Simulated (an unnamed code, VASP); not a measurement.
## YSi: VASP beside the unnamed code

Wanted: the spread between two codes on one cell, functional and k mesh. The cell comes out of the VASP series on this material, whose earlier steps may have relaxed, scaled or displaced it; both programs get it as it stands.

Program: the unnamed code. Level of theory: plane waves, with VASP 6.6.1 beside it; single point at r2SCAN with rVV10, band structure at r2SCAN with rVV10, spin-orbit coupling and electric field gradients at r2SCAN with rVV10. Results are calculated unless marked as measured.

### Step 1. The structure

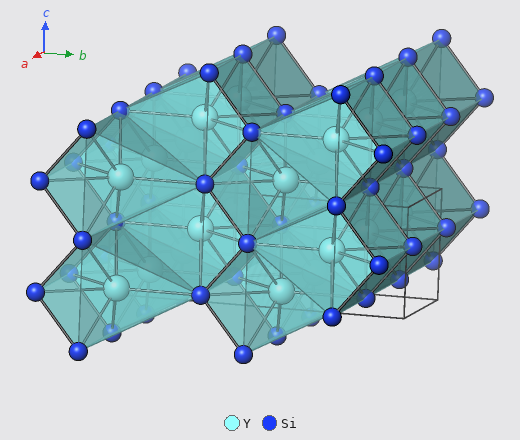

The cell as given, slightly off an axis (yttrium light teal, silicon blue). 2×1×2 cells are drawn. This picture shows the conventional cell, with its axes. Some periodic images of atoms are drawn too.

Structure file:

```xyz
4
Lattice="2.1301 -5.2616 0.0000 2.1301 5.2616 0.0000 0.0000 0.0000 3.8525" Properties=species:S:1:pos:R:3 pbc="T T T"
Y     2.1301    3.7855    0.9631
Y     2.1301   -3.7855    2.8893
Si    2.1301    0.7948    0.9631
Si    2.1301   -0.7948    2.8893
```

### Step 2. VASP: single point, r2SCAN with rVV10

With cell and atoms fixed, the geometry can't cause a difference; cores, projectors, grids and the points listed under the comparison can.

Lines of VASP's logs that name or quote its potential files are left out.

Input file INCAR:

```
SYSTEM = YSi
PREC = Accurate
ENCUT = 400
EDIFF = 1E-06
NELM = 100
ISMEAR = -5
SIGMA = 0.05
LREAL = .FALSE.
ALGO = Normal
METAGGA = R2SCAN
LUSE_VDW = .TRUE.
IVDW_NL = 2
BPARAM = 11.95
CPARAM = 0.0093
LASPH = .TRUE.
NBANDS = 29
LORBIT = 11
LWAVE = .FALSE.
LCHARG = .FALSE.
KPAR = 4
NEDOS = 2001
```

Input file POSCAR:

```
YSi
1.0
    2.1300801255     -5.2616154200      0.0000000000
    2.1300801255      5.2616154200      0.0000000000
    0.0000000000      0.0000000000      3.8524515209
Y Si
2 2
Direct
    0.1402724738      0.8597275262      0.2500000000
    0.8597275262      0.1402724738      0.7500000000
    0.4244722322      0.5755277678      0.2500000000
    0.5755277678      0.4244722322      0.7500000000
```

Input file KPOINTS:

```
Automatic mesh
0
Gamma
8 8 9
0 0 0
```

The projector-augmented-wave data sets are Y_sv and Si (PBE family, release 64).

Started as:

```sh
mpirun -np 4 vasp_std
```

Numbers of over 12 decimals in the logs are rounded to 6 here.

The log of the run:

```text
[banner, memory and clock lines left out]
running    4 mpi-ranks, on    1 nodes
 distrk:  each k-point on    1 cores,    4 groups
 distr:  one band on    1 cores,    1 groups

 POSCAR found type information on POSCAR Y Si
 POSCAR found :  2 types and       4 ions
|                                                                             |
|               ----> ADVICE to this user running VASP <----                  |
|                                                                             |
|     You have switched on vdW-DFT.                                           |
|     This routine was written and supplied by Jiri Klimes. We recommend      |
|     that you carefully read and cite the following publications:            |
|       J. Klimes, D.R. Bowler, A. Michelides                                 |
|          J. Phys.: Cond Matt. 22 022201 (2010)                              |
|       J. Klimes, D.R. Bowler, A. Michelides                                 |
|          Phys. Rev. B. 83, 195131 (2011)                                    |
|     and references therein.                                                 |
|                                                                             |

|                                                                             |
|               ----> ADVICE to this user running VASP <----                  |
|                                                                             |
|     You enforced a specific xc type in the INCAR file but a different       |
|     [... a line on the potential file left out ...]
|     I HOPE YOU KNOW WHAT YOU ARE DOING!                                     |
|                                                                             |

 LDA part: xc-table for (None), standard interpolation
 POSCAR, INCAR and KPOINTS ok, starting setup
 FFT: planning ... GRIDC
 FFT: planning ... GRID_SOFT
 FFT: planning ... GRID
 WAVECAR not read
 entering main loop
       N       E                     dE             d eps       ncg     rms          rms(c)
Total rVV10 correction in eV:      0.5324331    32.7904247
Total rVV10 correction in eV:      0.5324331    32.7904247
Total rVV10 correction in eV:      0.5324331    32.7904247
Total rVV10 correction in eV:      0.5324331    32.7904247
DAV:   1     0.706513948980E+02    0.70651E+02   -0.11986E+04  6106   0.822E+02
DAV:   2    -0.581246454361E+02   -0.12878E+03   -0.12264E+03  7262   0.216E+02
DAV:   3    -0.691270824471E+02   -0.11002E+02   -0.10723E+02 11370   0.385E+01
DAV:   4    -0.694790321144E+02   -0.35195E+00   -0.35061E+00  7823   0.723E+00
DAV:   5    -0.694850775914E+02   -0.60455E-02   -0.60328E-02  8025   0.889E-01    0.419E+01
Total rVV10 correction in eV:      0.5210761    32.7904246
Total rVV10 correction in eV:      0.5210761    32.7904246
Total rVV10 correction in eV:      0.5210761    32.7904246
Total rVV10 correction in eV:      0.5210761    32.7904246
DAV:   6    -0.613649659218E+02    0.81201E+01   -0.41128E+00  9327   0.923E+00    0.271E+01
Total rVV10 correction in eV:      0.5168340    32.7904246
Total rVV10 correction in eV:      0.5168340    32.7904246
Total rVV10 correction in eV:      0.5168340    32.7904246
Total rVV10 correction in eV:      0.5168340    32.7904246
DAV:   7    -0.613477946585E+02    0.17171E-01   -0.17254E+00  7367   0.666E+00    0.634E+00
Total rVV10 correction in eV:      0.5167205    32.7904246
Total rVV10 correction in eV:      0.5167205    32.7904246
Total rVV10 correction in eV:      0.5167205    32.7904246
Total rVV10 correction in eV:      0.5167205    32.7904246
DAV:   8    -0.612665486293E+02    0.81246E-01   -0.24333E-01  6829   0.232E+00    0.213E+00
Total rVV10 correction in eV:      0.5174422    32.7904246
Total rVV10 correction in eV:      0.5174422    32.7904246
Total rVV10 correction in eV:      0.5174422    32.7904246
Total rVV10 correction in eV:      0.5174422    32.7904246
DAV:   9    -0.612489698057E+02    0.17579E-01   -0.67898E-02  7498   0.123E+00    0.826E-01
Total rVV10 correction in eV:      0.5175179    32.7904246
Total rVV10 correction in eV:      0.5175179    32.7904246
Total rVV10 correction in eV:      0.5175179    32.7904246
Total rVV10 correction in eV:      0.5175179    32.7904246
DAV:  10    -0.612488429220E+02    0.12688E-03   -0.60957E-03  7335   0.343E-01    0.231E-01
Total rVV10 correction in eV:      0.5175021    32.7904246
Total rVV10 correction in eV:      0.5175021    32.7904246
Total rVV10 correction in eV:      0.5175021    32.7904246
Total rVV10 correction in eV:      0.5175021    32.7904246
DAV:  11    -0.612489060193E+02   -0.63097E-04   -0.24671E-04  7700   0.911E-02    0.153E-01
Total rVV10 correction in eV:      0.5174938    32.7904246
Total rVV10 correction in eV:      0.5174938    32.7904246
Total rVV10 correction in eV:      0.5174938    32.7904246
Total rVV10 correction in eV:      0.5174938    32.7904246
DAV:  12    -0.612489093388E+02   -0.33194E-05   -0.77477E-06  7764   0.140E-02    0.392E-02
Total rVV10 correction in eV:      0.5175074    32.7904246
Total rVV10 correction in eV:      0.5175074    32.7904246
Total rVV10 correction in eV:      0.5175074    32.7904246
Total rVV10 correction in eV:      0.5175074    32.7904246
DAV:  13    -0.612489119352E+02   -0.25964E-05   -0.46317E-06  7080   0.133E-02    0.100E-02
Total rVV10 correction in eV:      0.5175139    32.7904246
Total rVV10 correction in eV:      0.5175139    32.7904246
Total rVV10 correction in eV:      0.5175139    32.7904246
Total rVV10 correction in eV:      0.5175139    32.7904246
DAV:  14    -0.612489116301E+02    0.30509E-06   -0.19151E-07  4315   0.252E-03
Total rVV10 correction in eV:      0.5175194    32.7904246
Total rVV10 correction in eV:      0.5175194    32.7904246
Total rVV10 correction in eV:      0.5175194    32.7904246
Total rVV10 correction in eV:      0.5175194    32.7904246
Total rVV10 correction in eV:      0.5175189    32.7904246
Total rVV10 correction in eV:      0.5175189    32.7904246
Total rVV10 correction in eV:      0.5175189    32.7904246
Total rVV10 correction in eV:      0.5175189    32.7904246
   1 F= -.61248912E+02 E0= -.61248912E+02  d E =0.000000E+00
|                                                                             |
|           W    W    AA    RRRRR   N    N  II  N    N   GGGG   !!!           |
|           W    W   A  A   R    R  NN   N  II  NN   N  G    G  !!!           |
|           W    W  A    A  R    R  N N  N  II  N N  N  G       !!!           |
|           W WW W  AAAAAA  RRRRR   N  N N  II  N  N N  G  GGG   !            |
|           WW  WW  A    A  R   R   N   NN  II  N   NN  G    G                |
|           W    W  A    A  R    R  N    N  II  N    N   GGGG   !!!           |
|                                                                             |
|     Tetrahedron method does not include variations of the Fermi             |
|     occupations, so forces and stress will be inaccurate. We suggest        |
|     using a different smearing scheme ISMEAR = 1 or 2 for metals in         |
|     relaxations.                                                            |
|                                                                             |
```

From OUTCAR (step 2):

```text
ion  position               nearest neighbor table
   1  0.140  0.860  0.250-   4 2.95   4 2.95   4 2.95   4 2.95   3 2.99   3 3.11   3 3.11   2 3.53
                             2 3.53   2 3.69   2 3.69   2 3.69   2 3.69
   2  0.860  0.140  0.750-   3 2.95   3 2.95   3 2.95   3 2.95   4 2.99   4 3.11   4 3.11   1 3.53
                             1 3.53   1 3.69   1 3.69   1 3.69   1 3.69
   3  0.424  0.576  0.250-   4 2.50   4 2.50   2 2.95   2 2.95   2 2.95   2 2.95   1 2.99   1 3.11
                             1 3.11
   4  0.576  0.424  0.750-   3 2.50   3 2.50   1 2.95   1 2.95   1 2.95   1 2.95   2 2.99   2 3.11
                             2 3.11

  LATTYP: Found a base centered orthorhombic cell.
 ALAT       =     4.2601602510
 B/A-ratio  =     2.4701490601
 C/A-ratio  =     0.9042973254

 Subroutine GETGRP returns: Found  8 space group operations
 (whereof  4 operations were pure point group operations)

The static configuration has the point symmetry C_2h.
 The point group associated with its full space group is D_2h.

 Found    105 irreducible k-points:

   k-points           NKPTS =    105   k-points in BZ     NKDIM =    105   number of bands    NBANDS=     29

   dimension x,y,z NGX =    40 NGY =   40 NGZ =   28
   dimension x,y,z NGXF=    80 NGYF=   80 NGZF=   56

   ENCUT  =  400.0 eV  29.40 Ry    5.42 a.u.   9.26  9.26  6.28*2*pi/ulx,y,z

   NELECT =      30.0000    total number of electrons

 k-points in reciprocal lattice and weights: Automatic mesh
   0.00000000  0.00000000  0.00000000       0.002
   0.12500000 -0.00000000  0.00000000       0.007
   0.25000000 -0.00000000  0.00000000       0.007
   0.37500000  0.00000000  0.00000000       0.007
   0.50000000 -0.00000000  0.00000000       0.003
   0.12500000  0.12500000  0.00000000       0.003
   0.25000000  0.12500000  0.00000000       0.007
   0.37500000  0.12500000  0.00000000       0.007
   0.50000000  0.12500000  0.00000000       0.007
[...]
-0.37500000  0.37500000  0.44444444       0.007
   0.50000000  0.50000000  0.44444444       0.003

 average (electrostatic) potential at core
       1 -38.8210       2 -38.8210       3 -86.3690       4 -86.3690

 E-fermi :   5.6572

 k-point     1 :       0.0000    0.0000    0.0000
  band No.  band energies     occupation
    ...
     10      -0.7124      2.00000
     11       2.6285      2.00000
     12       3.0713      2.00000
     13       3.7159      2.00000
     14       4.2943      2.00000
     15       5.9207      0.00000
     16       6.4244      0.00000
     17       7.5698      0.00000
     18       8.3733      0.00000
     19       8.4807      0.00000
    ...

 k-point     2 :       0.1250   -0.0000    0.0000
  band No.  band energies     occupation
    ...
     10      -0.6236      2.00000
     11       2.0067      2.00000
     12       3.5202      2.00000
     13       3.6218      2.00000
     14       4.2805      2.00000
     15       6.0368      0.00000
     16       6.2708      0.00000
     17       7.1732      0.00000
     18       7.6012      0.00000
     19       8.7375      0.00000
    ...

 k-point     3 :       0.2500   -0.0000    0.0000
  band No.  band energies     occupation
    ...
     10      -0.4075      2.00000
     11       1.4094      2.00000
     12       3.3799      2.00000
     13       3.5727      2.00000
     14       3.9906      2.00000
     15       6.0370      0.00000
     16       6.6652      0.00000
     17       6.9719      0.00000
     18       7.2925      0.00000
     19       7.8572      0.00000
    ...

  Total        0.1369721      0.1801051     -0.4160616      0.0000000      0.0000000      0.0000000
  in kB        2.5413266      3.3415986     -7.7194431      0.0000000      0.0000000      0.0000000
  external PRESSURE =      -0.6121726 kB  Pullay stress =       0.0000000 kB

  energy-cutoff  :      400.00
  volume of cell :       86.35
      direct lattice vectors                 reciprocal lattice vectors
     2.130080126 -5.261615420  0.000000000     0.234732954 -0.095027850  0.000000000
     2.130080126  5.261615420  0.000000000     0.234732954  0.095027850  0.000000000
     0.000000000  0.000000000  3.852451521     0.000000000  0.000000000  0.259574973

 POSITION                                       TOTAL-FORCE (eV/Angst)
 -----------------------------------------------------------------------------------
      2.13008      3.78550      0.96311         0.000000     -0.037144      0.000000
      2.13008     -3.78550      2.88934         0.000000      0.037144      0.000000
      2.13008      0.79480      0.96311         0.000000      0.025272      0.000000
      2.13008     -0.79480      2.88934         0.000000     -0.025272      0.000000
 -----------------------------------------------------------------------------------
    total drift:                                0.000000     -0.000000     -0.000000

  FREE ENERGIE OF THE ION-ELECTRON SYSTEM (eV)
  ---------------------------------------------------
  free  energy   TOTEN  =       -61.2489116301 eV

  energy  without entropy=      -61.2489116301  energy(sigma->0) =      -61.24891163

 total charge
# of ion       s       p       d       f       tot
--------------------------------------------------
    1        2.172   6.380   1.021   0.028   9.603
    2        2.172   6.380   1.021   0.028   9.603
    3        0.755   0.932   0.000   0.000   1.687
    4        0.755   0.932   0.000   0.000   1.687
--------------------------------------------------
tot          5.855  14.625   2.043   0.057  22.580

[... 3 further parts left out ...]
```

The run ends at a pressure of -0.06 GPa, with forces up to 0.037 eV/Å.

[end of part 1 of 3]

[Lines on the potential files, build, host, timing and source positions are cut from VASP's logs without a mark.]

[Logs are printed without paths, hosts, clocks, repeated set-up lines and the standing remarks that a program may print on its own settings, such as how far it seeks lower states.]

[Hosts, paths, dates, database ids (printed as entryN), source tags and the programs' standing remarks are cut or masked in the printed files.]
